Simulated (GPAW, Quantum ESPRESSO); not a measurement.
Consider Sr2GaSbO6 (Fm-3m).

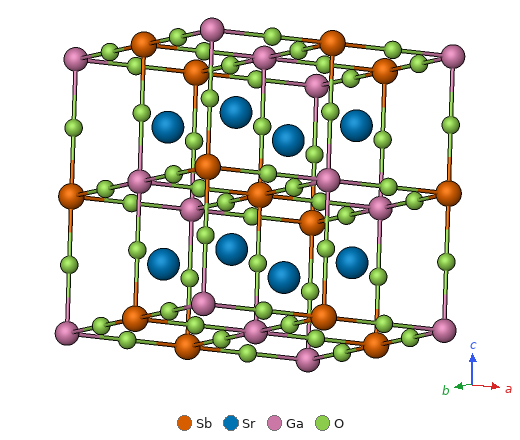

The structure (antimony orange, strontium blue, gallium pink, oxygen green). Some periodic images of atoms are drawn too.

```
CELL_PARAMETERS angstrom
0.00000 3.98872 3.98872
3.98872 0.00000 3.98872
3.98872 3.98872 0.00000
ATOMIC_POSITIONS crystal
Sb 0.50000 0.50000 0.50000
Sr 0.75000 0.75000 0.75000
Sr 0.25000 0.25000 0.25000
Ga 0.00000 0.00000 0.00000
O 0.25011 0.74989 0.74989
O 0.25011 0.74989 0.25011
O 0.74989 0.25011 0.25011
O 0.74989 0.74989 0.25011
O 0.25011 0.25011 0.74989
O 0.74989 0.25011 0.74989
```

Absorber: atom 5, with 1 Sb at 1.99 Å and 1 Ga at 2.00 Å (linear, site symmetry 4mm). Method: Quantum ESPRESSO XSpectra, LDA, excited-electron core hole (neutral cell), 10-atom cell with 5.6 Å between holes, 7×7×7 k points, dipole transitions, Lorentzian half width 0.3 eV up to 4 eV, rising linearly to 2.5 eV at 25 eV.

**Question.** Predict the near-edge structure at the O K edge.

Main maxima up to 24 eV above the zero (height): 0.3 eV (0.94), 3.8 eV (2.17), 6.3 eV (1.78), 8.6 eV (1.39) and 16.8 eV (0.67). A K edge sees empty p states on the absorber. The total-energy difference is 534.33 eV. One term is added: -8.83 eV, since the hole is spin-paired here and a spin-polarised one costs that much less in the free atom (computed apart). The photon energy is then 525.50 eV. The functional leaves an error in such absolute values: in the free atom LDA prices this hole 4.1 eV below PBE (computed apart), and PBE is itself good to a few eV.

The O K spectrum (energy from the energy zero of the input (xe0, at the border of filled and empty states); intensity scaled to a mean of 1 over the first 20 eV; the points at xe0, where the cut of filled states can leave a spike, are interpolated):

| E (eV) | intensity |
| --- | --- |
| -2.0 | 0.06 |
| -0.5 | 0.23 |
| 1.0 | 0.59 |
| 2.5 | 1.66 |
| 4.0 | 2.01 |
| 5.5 | 1.45 |
| 7.0 | 1.35 |
| 8.5 | 1.39 |
| 10.0 | 1.05 |
| 11.5 | 0.59 |
| 13.0 | 0.49 |
| 14.5 | 0.55 |
| 16.0 | 0.65 |
| 17.5 | 0.66 |
| 19.0 | 0.61 |
| 20.5 | 0.57 |
| 22.0 | 0.59 |
| 23.5 | 0.61 |
| 25.0 | 0.66 |
| 26.5 | 0.72 |
| 28.0 | 0.77 |
| 29.5 | 0.80 |
| 31.0 | 0.76 |

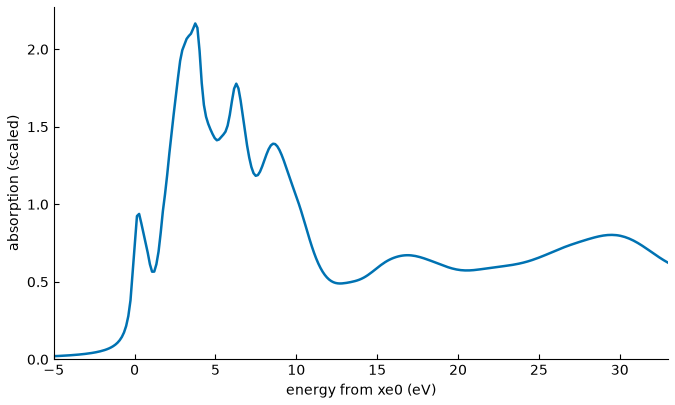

The O K edge.

The holes are only 5.6 Å apart, so the shape is probably not converged with cell size; no larger cell was run here. The structure is a computed Materials Project entry and may be a hypothetical form.

Wall times in the study that this comes from, which may hold more runs than are used here (LDA, Sr2GaSbO6, 10 atoms, cutoff 50 Ry), on shared hosts:

| program | run | k-mesh | core hole | hardware | wall time |
| --- | --- | --- | --- | --- | --- |
| Quantum ESPRESSO's pw.x | SCF | 6×6×6 | – | 4 MPI ranks of Arm Neoverse V1 | 99 s |
| Quantum ESPRESSO's pw.x | SCF | 6×6×6 | XCH | 4 MPI ranks of Arm Neoverse V1 | 72 s |
| Quantum ESPRESSO's xspectra.x | a stored spectrum broadened anew | 7×7×7 | XCH | 1 thread of Arm Neoverse V1 | 8.4 s |

Each time is that of one step. Some steps read the files of earlier runs, which need not all be listed here.

[Banner, clock and machine lines of the logs are left out without a mark of their own.]

[Logs are printed without paths, hosts, clocks, repeated set-up lines and the standing remarks that a program may print on its own settings, such as how far it seeks lower states.]

[Hosts, paths, dates, database ids (printed as entryN), source tags and the programs' standing remarks are cut or masked in the printed files.]

[Lists of maxima count a maximum above −3 eV only where it reaches 4 % of the highest in the window and stands out from its surroundings by 2 % of it (1.5 % where it reaches 55 %); shoulders and weaker maxima are passed over, and of the rest the first, up to two pre-edge ones and the few strongest are named.]

[This study's Quantum ESPRESSO runs used version 7.5.]
